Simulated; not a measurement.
## Sb_Ga in GaN (F-43m), charge 0

How does the lattice of GaN (F-43m) respond to Sb_Ga at charge 0, and which states lie at the filling edge? The model is a cell of 54 host atoms with 1 Ga taken out and 1 Sb put in.

Calculated with an electronic-structure code; plane-wave PAW DFT, r2SCAN; relaxation and single points of a defect supercell.

## (1) The structure

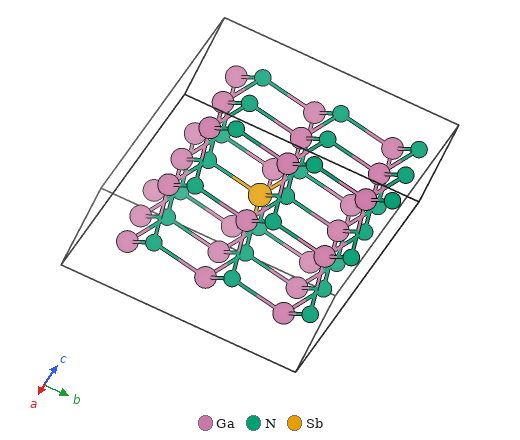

The starting structure, seen from a free direction (gallium pink, nitrogen teal, antimony orange).

The cell holds 54 atoms: 26 Ga, 27 N and 1 Sb. Cell: a = 9.542 Å, b = 9.542 Å, c = 9.542 Å, α = 60.0°, β = 60.0°, γ = 60.0°. It derives from GaN (space group F-43m). Nearest the centre at fractional (0.333, 0.667, 0.667): Sb35 at 0.00 Å, N30 at 1.95 Å, N18 at 1.95 Å, N34 at 1.95 Å, N36 at 1.95 Å, Ga33 at 3.18 Å, Ga17 at 3.18 Å, Ga29 at 3.18 Å.

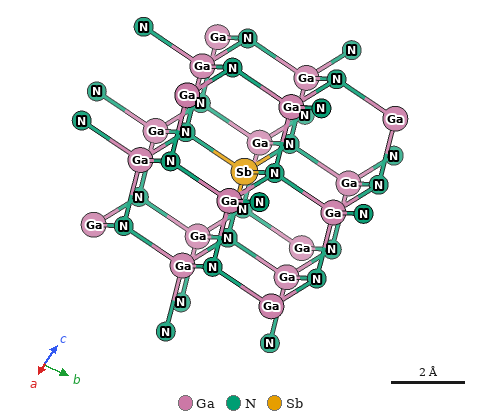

The atoms within 5 Å of the centre.

Structure file:

```xyz
54
Lattice="0.0000 6.7473 6.7473 6.7473 0.0000 6.7473 6.7473 6.7473 0.0000" Properties=species:S:1:pos:R:3 pbc="T T T"
Ga    0.0000    0.0000    0.0000
N     1.1245    1.1245    1.1245
Ga    2.2491    2.2491    0.0000
N     3.3736    3.3736    1.1245
Ga    4.4982    4.4982    0.0000
N     5.6227    5.6227    1.1245
Ga    2.2491    0.0000    2.2491
N     3.3736    1.1245    3.3736
Ga    4.4982    2.2491    2.2491
N     5.6227    3.3736    3.3736
Ga    6.7473    4.4982    2.2491
N     7.8718    5.6227    3.3736
Ga    4.4982    0.0000    4.4982
N     5.6227    1.1245    5.6227
Ga    6.7473    2.2491    4.4982
N     7.8718    3.3736    5.6227
Ga    8.9964    4.4982    4.4982
N    10.1209    5.6227    5.6227
Ga    0.0000    2.2491    2.2491
N     1.1245    3.3736    3.3736
Ga    2.2491    4.4982    2.2491
N     3.3736    5.6227    3.3736
Ga    4.4982    6.7473    2.2491
N     5.6227    7.8718    3.3736
Ga    2.2491    2.2491    4.4982
N     3.3736    3.3736    5.6227
Ga    4.4982    4.4982    4.4982
N     5.6227    5.6227    5.6227
Ga    6.7473    6.7473    4.4982
N     7.8718    7.8718    5.6227
Ga    4.4982    2.2491    6.7473
N     5.6227    3.3736    7.8718
Ga    6.7473    4.4982    6.7473
N     7.8718    5.6227    7.8718
Sb    8.9964    6.7473    6.7473
N    10.1209    7.8718    7.8718
Ga    0.0000    4.4982    4.4982
N     1.1245    5.6227    5.6227
Ga    2.2491    6.7473    4.4982
N     3.3736    7.8718    5.6227
Ga    4.4982    8.9964    4.4982
N     5.6227   10.1209    5.6227
Ga    2.2491    4.4982    6.7473
N     3.3736    5.6227    7.8718
Ga    4.4982    6.7473    6.7473
N     5.6227    7.8718    7.8718
Ga    6.7473    8.9964    6.7473
N     7.8718   10.1209    7.8718
Ga    4.4982    4.4982    8.9964
N     5.6227    5.6227   10.1209
Ga    6.7473    6.7473    8.9964
N     7.8718    7.8718   10.1209
Ga    8.9964    8.9964    8.9964
N    10.1209   10.1209   10.1209
```

The host's dielectric constants go in as inputs: 6.00 for the electrons alone, 10.56 with the ions, computed on the host (DFPT, PBEsol, on the r2SCAN cell), and a cell off the functional's own equilibrium shifts the ionic part.

The cell's shortest repeat is 9.5 Å.

## (2) Relaxation, r2SCAN

Random displacements of about 0.05 Å break the site symmetry at the start, so that the relaxation can reach a distorted minimum if there is one. Forces are taken on a 2×2×2 shifted mesh.

Contents of q0.relax/input.yaml:

```yaml
crystal:
  lattice:
    - [0.0, 6.74729083, 6.74729083]
    - [6.74729083, 0.0, 6.74729083]
    - [6.74729083, 6.74729083, 0.0]
  atoms:
    - { symbol: Ga, position: [0.0, 0.0, 0.0] }
    - { symbol: "N", position: [0.08333333, 0.08333333, 0.08333333] }
    - { symbol: Ga, position: [0.0, 0.0, 0.33333333] }
    - { symbol: "N", position: [0.08333333, 0.08333333, 0.41666667] }
    - { symbol: Ga, position: [0.0, 0.0, 0.66666667] }
    - { symbol: "N", position: [0.08333333, 0.08333333, 0.75] }
    - { symbol: Ga, position: [0.0, 0.33333333, 0.0] }
    - { symbol: "N", position: [0.08333333, 0.41666667, 0.08333333] }
    - { symbol: Ga, position: [0.0, 0.33333333, 0.33333333] }
    - { symbol: "N", position: [0.08333333, 0.41666667, 0.41666667] }
    - { symbol: Ga, position: [0.0, 0.33333333, 0.66666667] }
    - { symbol: "N", position: [0.08333333, 0.41666667, 0.75] }
    - { symbol: Ga, position: [0.0, 0.66666667, 0.0] }
    - { symbol: "N", position: [0.08333333, 0.75, 0.08333333] }
    - { symbol: Ga, position: [0.0, 0.66666667, 0.33333333] }
    - { symbol: "N", position: [0.08333333, 0.75, 0.41666667] }
    - { symbol: Ga, position: [0.0, 0.66666667, 0.66666667] }
    - { symbol: "N", position: [0.08333333, 0.75, 0.75] }
    - { symbol: Ga, position: [0.33333333, 0.0, 0.0] }
    - { symbol: "N", position: [0.41666667, 0.08333333, 0.08333333] }
    - { symbol: Ga, position: [0.33333333, 0.0, 0.33333333] }
    - { symbol: "N", position: [0.41666667, 0.08333333, 0.41666667] }
    - { symbol: Ga, position: [0.33333333, 0.0, 0.66666667] }
    - { symbol: "N", position: [0.41666667, 0.08333333, 0.75] }
    - { symbol: Ga, position: [0.33333333, 0.33333333, 0.0] }
    - { symbol: "N", position: [0.41666667, 0.41666667, 0.08333333] }
    - { symbol: Ga, position: [0.33333333, 0.33333333, 0.33333333] }
    - { symbol: "N", position: [0.41666667, 0.41666667, 0.41666667] }
    - { symbol: Ga, position: [0.33333333, 0.33333333, 0.66666667] }
    - { symbol: "N", position: [0.41666667, 0.41666667, 0.75] }
    - { symbol: Ga, position: [0.33333333, 0.66666667, 0.0] }
    - { symbol: "N", position: [0.41666667, 0.75, 0.08333333] }
    - { symbol: Ga, position: [0.33333333, 0.66666667, 0.33333333] }
    - { symbol: "N", position: [0.41666667, 0.75, 0.41666667] }
    - { symbol: Sb, position: [0.33333333, 0.66666667, 0.66666667] }
    - { symbol: "N", position: [0.41666667, 0.75, 0.75] }
    - { symbol: Ga, position: [0.66666667, 0.0, 0.0] }
    - { symbol: "N", position: [0.75, 0.08333333, 0.08333333] }
    - { symbol: Ga, position: [0.66666667, 0.0, 0.33333333] }
    - { symbol: "N", position: [0.75, 0.08333333, 0.41666667] }
    - { symbol: Ga, position: [0.66666667, 0.0, 0.66666667] }
    - { symbol: "N", position: [0.75, 0.08333333, 0.75] }
    - { symbol: Ga, position: [0.66666667, 0.33333333, 0.0] }
    - { symbol: "N", position: [0.75, 0.41666667, 0.08333333] }
    - { symbol: Ga, position: [0.66666667, 0.33333333, 0.33333333] }
    - { symbol: "N", position: [0.75, 0.41666667, 0.41666667] }
    - { symbol: Ga, position: [0.66666667, 0.33333333, 0.66666667] }
    - { symbol: "N", position: [0.75, 0.41666667, 0.75] }
    - { symbol: Ga, position: [0.66666667, 0.66666667, 0.0] }
    - { symbol: "N", position: [0.75, 0.75, 0.08333333] }
    - { symbol: Ga, position: [0.66666667, 0.66666667, 0.33333333] }
    - { symbol: "N", position: [0.75, 0.75, 0.41666667] }
    - { symbol: Ga, position: [0.66666667, 0.66666667, 0.66666667] }
    - { symbol: "N", position: [0.75, 0.75, 0.75] }
  host:
    repeats: [3, 3, 3]
    atoms:
      - { symbol: Ga, position: [0.0, 0.0, 0.0] }
      - { symbol: "N", position: [0.25, 0.25, 0.25] }
basis:
  ecutwfc: 500
  xc_grid: 2
hamiltonian:
  xc: r2scan
  pseudopotentials: { kind: paw, paw: { folder: soft_1 } }
kpoints:
  mp_grid: { grid: [2, 2, 2], shift: [0.5, 0.5, 0.5] }
scf:
  occupations: { method: fixed }
  max_iter: 100
output:
  forces: true
  charged_corrections:
    epsilon: 6.0
    static_epsilon: 10.56
    defect_position: [0.333333, 0.666667, 0.666667]
relax:
  f_tol: 0.02
  max_steps: 80
  random_displacement: { amplitude: 0.05, seed: 3482 }
checkpoint:
  write: "../q0.relax.run"
  compress: false
  write_wavefunctions: true
  write_every: 100000
```

On the command line:

```
$ dft run input.yaml --threads 4 --pin off --max-ram 15073MiB --backend cpu --events-out ev --progress --plain --runs-dir out
```

Numbers of over 12 decimals in the logs are rounded to 6 here.

The program printed:

```text
[... repeated set-up lines and file paths are left out, and long positions are rounded to six places ...]
Engine: dft, aarch64-unknown-linux-gnu
Pseudopotentials: kind: paw
Pseudopotential: Ga, paw, valence charge 13, recommended cutoff 500 eV (meta_gga), soft_1/Ga.paw
Pseudopotential: N, paw, valence charge 5, recommended cutoff 500 eV (meta_gga), soft_1/N.paw
Pseudopotential: Sb, paw, valence charge 15, recommended cutoff 500 eV (meta_gga), soft_1/Sb.paw
Functional definition: r2SCAN
  parameter k0 = 0.174
  parameter k1 = 0.065
  parameter a1 = 4.9479
  exchange = r2scan_x(k0 = k0, k1 = k1, a1 = a1)
  correlation = r2scan_c
Crystal: 54 atoms, lattice volume = 614.353 Å³
Basis set: ecut = 500 eV, 15593 PW (Γ), exchange–correlation on 144×144×144 points (8 copies of the dense FFT grid, shifted against one another)
Bands: 298, of which v1, the nominal top of the filled ones, is band 244 counted from 1 (243 counted from 0)
Symmetry: 1 space group operations
k-points: 4 of 8 (time reversal used)
Non-local potential: Ga, projectors of the file, l = 0: 2, l = 1: 2, l = 2: 3, l = 3: 1
Non-local potential: N, projectors of the file, l = 0: 2, l = 1: 2, l = 2: 1
Non-local potential: Sb, projectors of the file, l = 0: 2, l = 1: 2, l = 2: 2, l = 3: 1
PAW form: soft (Blöchl's): semilocal exchange-correlation on the pseudo side does not see the compensation charge
PAW frozen core: Ga, regenerated for the run's functional (the file was generated under x = pbe(κ = 0.804, μ = 0.219515), c = pbe(β = 0.066725))
PAW frozen core: N, regenerated for the run's functional (the file was generated under x = pbe(κ = 0.804, μ = 0.219515), c = pbe(β = 0.066725))
PAW frozen core: Sb, regenerated for the run's functional (the file was generated under x = pbe(κ = 0.804, μ = 0.219515), c = pbe(β = 0.066725))
PAW one-centre angular grid: Ga, 590 points (default); XC on 160 Gauss nodes
PAW one-centre angular grid: N, 302 points (default); XC on 160 Gauss nodes
PAW one-centre angular grid: Sb, 590 points (default); XC on 160 Gauss nodes
Initial density: superposition of atomic densities (chi_scale 0.1, normalization cell, long waves kept (reshape's long-wave potential 0.10 eV rms))
Initial wavefunctions: pseudopotential atomic-orbital guess
Functional: x = r2scan, c = r2scan; τ floored in thin density (d = 2e-4 eV/Å³)
SCF iter   1: F=—  HF=-115478.347367 eV  |F-HF|=—  |Δ(HF+E_count)|=         —  Δρ=1.16e-1  dr2=7.37e1  dr2_τ=8.05e0  ethr=3.10e-3  ⟨swp⟩=5.0  Hψ=3836  notcnv=0  defer=201
preconditioner: auto → Resta (q_TF=auto, 2.626 Å⁻¹)  ε∞=4.3  [insulator: Δε(μ)=0.587 eV  Ē_g=18.122 eV  n_scr=168 (ndim 8)  ℏωp=33.1 eV  f_vac=0.000  ε∞_Penn≈4.3]
SCF iter   2: F=—  HF=-115462.619294 eV  |F-HF|=—  |Δ(HF+E_count)|=    1.57e1  Δρ=5.11e-2  dr2=9.27e0  dr2_τ=1.08e0  ethr=3.10e-3  ⟨swp⟩=3.0  Hψ=2293  notcnv=0  defer=206
SCF iter   3: F=—  HF=-115463.441573 eV  |F-HF|=—  |Δ(HF+E_count)|=   8.22e-1  Δρ=1.85e-2  dr2=1.58e0  dr2_τ=1.05e-1  ethr=1.90e-3  ⟨swp⟩=2.0  Hψ=1337  notcnv=0  defer=207
SCF iter   4: F=—  HF=-115463.381223 eV  |F-HF|=—  |Δ(HF+E_count)|=   6.04e-2  Δρ=4.72e-3  dr2=1.45e-1  dr2_τ=1.79e-2  ethr=3.23e-4  ⟨swp⟩=3.0  Hψ=1319  notcnv=0  defer=207
SCF iter   5: F=—  HF=-115463.393092 eV  |F-HF|=—  |Δ(HF+E_count)|=   1.19e-2  Δρ=2.57e-3  dr2=3.11e-2  dr2_τ=3.35e-3  ethr=2.97e-5  ⟨swp⟩=3.2  Hψ=2199  notcnv=0  defer=208
SCF iter   6: F=—  HF=-115463.397015 eV  |F-HF|=—  |Δ(HF+E_count)|=   3.92e-3  Δρ=8.36e-4  dr2=3.88e-3  dr2_τ=1.06e-4  ethr=6.37e-6  ⟨swp⟩=2.2  Hψ=1884  notcnv=0  defer=208
SCF iter   7: F=—  HF=-115463.397208 eV  |F-HF|=—  |Δ(HF+E_count)|=   1.93e-4  Δρ=1.94e-4  dr2=2.56e-4  dr2_τ=1.54e-5  ethr=7.95e-7  ⟨swp⟩=2.0  Hψ=1962  notcnv=0  defer=208
SCF iter   8: F=—  HF=-115463.397200 eV  |F-HF|=—  |Δ(HF+E_count)|=   8.07e-6  Δρ=6.33e-5  dr2=2.12e-5  dr2_τ=1.57e-6  ethr=5.26e-8  ⟨swp⟩=2.0  Hψ=1954  notcnv=0  defer=208
SCF iter   9: F=-115463.397204 eV  HF=-115463.397205 eV  |F-HF|=7.64e-7  |Δ(HF+E_count)|=   5.00e-6  Δρ=1.74e-5  dr2=1.52e-6  dr2_τ=9.83e-8  ethr=2.05e-9  ⟨swp⟩=4.0  Hψ=4116  notcnv=0
SCF 1 converged in 9 iterations: F = -115463.397204 eV  dr2 = 1.52e-6
  greatest PAW one-centre occupation: 0.996 electrons in one spin orbital (limit 2), on the Sb atom at site 34 (counted from 0), in its partial waves of l = 2
relax step   1: F+E_penalty+E_count = -115463.39720380 eV  Δ(F+E_penalty+E_count) = +0.000e0 eV  max|allowed force component| = 2.400e0 eV/Å  Δτ_max = 0.0000 Å  (9 SCF iters, dr2 threshold 1.00e-5 eV, accepted)
[... the SCF cycles and remarks between the steps are left out from here to the last step ...]
relax step   2: F+E_penalty+E_count = -115464.95744169 eV  Δ(F+E_penalty+E_count) = -1.560e0 eV  max|allowed force component| = 1.292e0 eV/Å  Δτ_max = 0.1021 Å  (6 SCF iters, dr2 threshold 1.00e-4 eV, accepted)
relax step   3: F+E_penalty+E_count = -115465.63626028 eV  Δ(F+E_penalty+E_count) = -6.788e-1 eV  max|allowed force component| = 2.610e-1 eV/Å  Δτ_max = 0.2000 Å  (6 SCF iters, dr2 threshold 1.00e-4 eV, accepted)
relax step   4: F+E_penalty+E_count = -115465.68851100 eV  Δ(F+E_penalty+E_count) = -5.225e-2 eV  max|allowed force component| = 1.864e-1 eV/Å  Δτ_max = 0.0832 Å  (7 SCF iters, dr2 threshold 4.26e-6 eV, accepted)
relax step   5: F+E_penalty+E_count = -115465.65445637 eV  Δ(F+E_penalty+E_count) = +3.405e-2 eV  max|allowed force component| = 4.866e-1 eV/Å  Δτ_max = 0.1912 Å  (8 SCF iters, dr2 threshold 2.17e-6 eV, rejected (line search))
relax step   6: F+E_penalty+E_count = -115465.73209010 eV  Δ(F+E_penalty+E_count) = -4.358e-2 eV  max|allowed force component| = 2.476e-1 eV/Å  Δτ_max = 0.0655 Å  (9 SCF iters, accepted)
relax step   7: F+E_penalty+E_count = -115465.75593466 eV  Δ(F+E_penalty+E_count) = -2.384e-2 eV  max|allowed force component| = 2.074e-1 eV/Å  Δτ_max = 0.1000 Å  (6 SCF iters, dr2 threshold 3.13e-5 eV, accepted)
relax step   8: F+E_penalty+E_count = -115465.76273237 eV  Δ(F+E_penalty+E_count) = -6.798e-3 eV  max|allowed force component| = 5.056e-2 eV/Å  Δτ_max = 0.0142 Å  (4 SCF iters, dr2 threshold 3.02e-5 eV, accepted)
SCF iter   1: F=—  HF=-115465.762763 eV  |F-HF|=—  |Δ(HF+E_count)|=         —  Δρ=2.50e-4  dr2=3.53e-4  dr2_τ=6.06e-4  ethr=4.26e-7  ⟨swp⟩=5.0  Hψ=3573  notcnv=0  defer=208
SCF iter   2: F=—  HF=-115465.763139 eV  |F-HF|=—  |Δ(HF+E_count)|=   3.76e-4  Δρ=1.22e-4  dr2=5.67e-5  dr2_τ=4.32e-6  ethr=7.24e-8  ⟨swp⟩=2.0  Hψ=2280  notcnv=0  defer=208
SCF iter   3: F=—  HF=-115465.763097 eV  |F-HF|=—  |Δ(HF+E_count)|=   4.19e-5  Δρ=4.89e-5  dr2=1.34e-5  dr2_τ=8.57e-7  ethr=1.16e-8  ⟨swp⟩=2.0  Hψ=1974  notcnv=0  defer=201
SCF iter   4: F=—  HF=-115465.763100 eV  |F-HF|=—  |Δ(HF+E_count)|=   2.68e-6  Δρ=1.55e-5  dr2=1.43e-6  dr2_τ=1.85e-7  ethr=2.74e-9  ⟨swp⟩=2.0  Hψ=1974  notcnv=0  defer=202
SCF iter   5: F=—  HF=-115465.763100 eV  |F-HF|=—  |Δ(HF+E_count)|=   7.81e-8  Δρ=5.47e-6  dr2=1.52e-7  dr2_τ=1.10e-8  ethr=2.93e-10  ⟨swp⟩=2.0  Hψ=1966  notcnv=0  defer=203
SCF iter   6: F=-115465.763100 eV  HF=-115465.763100 eV  |F-HF|=1.39e-8  |Δ(HF+E_count)|=   4.93e-8  Δρ=1.90e-6  dr2=2.18e-8  dr2_τ=2.52e-9  ethr=2.05e-11  ⟨swp⟩=4.0  Hψ=4116  notcnv=0
SCF 9 converged in 6 iterations: F = -115465.763100 eV  dr2 = 2.18e-8
relax step   9: F+E_penalty+E_count = -115465.76310026 eV  Δ(F+E_penalty+E_count) = -3.679e-4 eV  max|allowed force component| = 1.157e-2 eV/Å  Δτ_max = 0.0064 Å  (6 SCF iters, accepted)
NSCF: frozen V_eff on 4 k-points
the band table was solved once a step of the walk had ended and its energy, with any forces and stress, was formed, with the checks that follow a solve (4670 applications of the Hamiltonian). They found nothing against the state; [...]
iter 1 solved again at ethr=4.49e-12 eV; its pass at ethr=3.10e-3 eV (dr2=2.19e-8 eV) is discarded
SCF iter   1: F=—  HF=-115465.763100 eV  |F-HF|=—  |Δ(HF+E_count)|=         —  Δρ=1.90e-6  dr2=2.18e-8  dr2_τ=2.52e-9  ethr=4.49e-12  ⟨swp⟩=1.0  Hψ=3312  notcnv=0
SCF iter   2: F=-115465.763100 eV  HF=-115465.763100 eV  |F-HF|=1.57e-9  |Δ(HF+E_count)|=   2.58e-9  Δρ=7.73e-7  dr2=3.85e-9  dr2_τ=4.84e-10  ethr=4.46e-12  ⟨swp⟩=3.2  Hψ=3141  notcnv=0
SCF 10 converged in 2 iterations: F = -115465.763100 eV  dr2 = 3.85e-9
NSCF: frozen V_eff on 4 k-points
the band table was solved once a step of the walk had ended and its energy, with any forces and stress, was formed, with the checks that follow a solve (3602 applications of the Hamiltonian). They found nothing against the state; [...]
SCF converged after 2 iterations
Free energy (F): -115465.763100 eV
Harris-Foulkes:  -115465.763100 eV  (|F-HF|=1.57e-9)
Internal energy: -115465.763100 eV  (E = F + TS)
E sigma→0 (E₀):  -115465.763100 eV
Fermi energy:    11.997134 eV
--- Per-component energies (eV) ---
  E_band       = -420.480451
  E_kinetic    = 6559.793250
  E_local      = -38035.138352  (includes V_loc(G=0)·N_el)
  E_nonlocal   = -951.093037
  E_hartree    = 23884.200859
  E_xc         = -3167.769559
  E_vxc        = -3827.640187  (∫ρ·V_xc dr)
  E_paw        = -60373.399352  (= ΣΔE_a)
  E_vpaw       = -12144.093343  (= ΣTr[D̂ρ^β])
  E_aug_tail   = 0.000563  (compensation charges beyond the density's cutoff)
  E_vtau       = 209.288922  (kinetic-family band-sum trace: ∫τ·v_τ [+ j·A + Jᵃ·Aᵃ] dr)
  E_ewald      = -43365.085581
  E_core_change = -17.271892  (= ΣΔE_core)
  E_smearing   = -0.000000  (= −TS)
  E_closure    = 0.000000  (closes the sum)
  Σ components = -115465.763100   (vs F -115465.763100, Δ=0.00e0)
--- Forces (eV/Å), atoms counted from 1 ---
  atom   1  Ga     0.00011253    -0.00070596    -0.00051933
  atom   2  N     -0.00043355    -0.00048886    -0.00055135
  [... 14 atoms left out ...]
  atom  17  Ga    -0.00062977     0.00412118     0.00399185
  atom  18  N     -0.01085398     0.00051086     0.00162988
  [... 6 atoms left out ...]
  atom  25  Ga     0.00050768    -0.00016072    -0.00179153
  [... 3 atoms left out ...]
  atom  29  Ga     0.00421806    -0.00017000     0.00444712
  atom  30  N     -0.00002225    -0.00960107    -0.00000140
  [... 2 atoms left out ...]
  atom  33  Ga     0.00410819     0.00438398    -0.00092499
  atom  34  N      0.00145467     0.00023424    -0.01160678
  atom  35  Sb    -0.00046387    -0.00022849     0.00004844
  atom  36  N      0.00265688     0.00216913     0.00216624
  [... 10 atoms left out ...]
  atom  47  Ga    -0.00170898    -0.00012557     0.00038615
  [... 7 atoms left out ...]
  max |Σ_I F_I| component: 2.09e-3 eV/Å
--- Band table (eV) ---
  k-point 0: bands = ["-19.1133", "-19.1132", "-18.9938", "-18.9885", [... 290 left out ...] "19.1411", "19.3273", "19.4714", "19.4716"]
  k-point 1: bands = ["-19.1133", "-19.1132", "-18.9938", "-18.9885", [... 290 left out ...] "18.8496", "19.0392", "19.1957", "19.4480"]
  [... further k-points left out ...]
--- Relaxed structure (9 steps of the walk, 8 accepted, 0 SCFs on fresh bases) ---
  F+E_penalty+E_count = -115465.76310026 eV   max|allowed force component| = 1.157e-2 eV/Å
  atoms:
    - { symbol: Ga, position: [-0.000261, 0.000709, 0.001101] }
    - { symbol: N, position: [0.083426, 0.083905, 0.084292] }
    [... 14 atoms left out ...]
    - { symbol: Ga, position: [-0.002866, 0.667998, 0.668385] }
    - { symbol: N, position: [0.051331, 0.767131, 0.767547] }
    [... 6 atoms left out ...]
    - { symbol: Ga, position: [0.334949, 0.326929, 0.009213] }
    [... 3 atoms left out ...]
    - { symbol: Ga, position: [0.335126, 0.330005, 0.668380] }
    - { symbol: N, position: [0.434261, 0.384245, 0.767514] }
    [... 2 atoms left out ...]
    - { symbol: Ga, position: [0.335135, 0.668004, 0.330379] }
    - { symbol: N, position: [0.434294, 0.767139, 0.384580] }
    - { symbol: Sb, position: [0.318904, 0.651790, 0.652156] }
    - { symbol: N, position: [0.411028, 0.743889, 0.744271] }
    [... 10 atoms left out ...]
    - { symbol: Ga, position: [0.675961, 0.326927, 0.668204] }
    [... 7 atoms left out ...]
```

Run time: 6.9 min. Hardware: 4 threads of Arm Neoverse V2, shared host; peak memory 5.3 GiB; 27 min of CPU time.

[end of part 1 of 2]

[Logs are printed without paths, hosts, clocks, repeated set-up lines and the standing remarks that a program may print on its own settings, such as how far it seeks lower states.]

[Hosts, paths, dates, database ids (printed as entryN), source tags and the programs' standing remarks are cut or masked in the printed files.]

[A defect's name tells the site on which it was built; relaxed atoms can leave that site.]

[For some hosts the program warned that the k-mesh of the response run may be too coarse for force constants and the static dielectric constant; such warnings are not shown here.]
